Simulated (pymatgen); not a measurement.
# Two forms of MnGa₂S₄ told apart by their powder lines

MnGa₂S₄ is shown here in two structures: trigonal R3m with a = 3.745 Å and c = 37.206 Å, and tetragonal I4̄ with a = 5.453 Å and c = 10.287 Å; both cells were computed by DFT. Both are simulations from the crystal structure: X-rays of 1.2398 Å, from 1° to 30°, kinematic theory, B factors of 1.1 to 1.4 Å². Lines under 2 % of the strongest are left out.

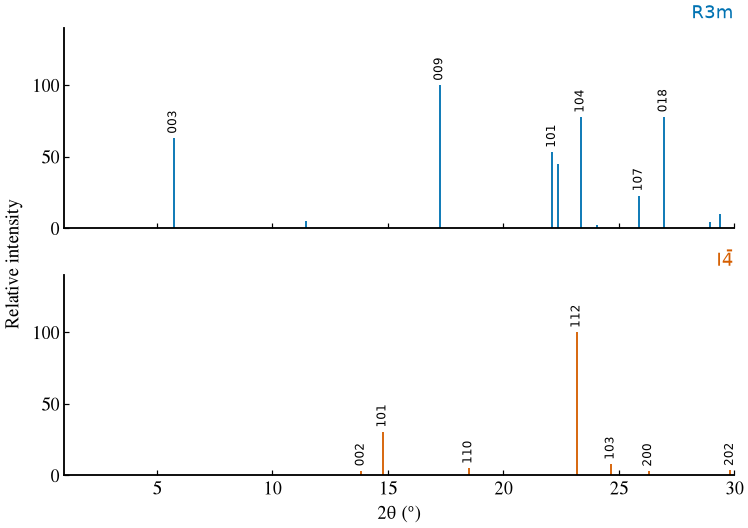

A line at 17.25° (100 %) points to R3m: I4̄ has none within 0.6° of it. A line at 14.79° (30 %) points to I4̄: R3m has none within 0.6° of it. The R3m form takes 21.5 Å³ an atom, the I4̄ form 21.8 Å³. The simulation doesn't tell which of the two is stable.

Measured cost of the runs behind these results (pymatgen, X-ray powder pattern, MnGa2S4): 2 runs, 1.9 s each, on 1 thread of AMD EPYC 7R43 (Zen 3), shared host.
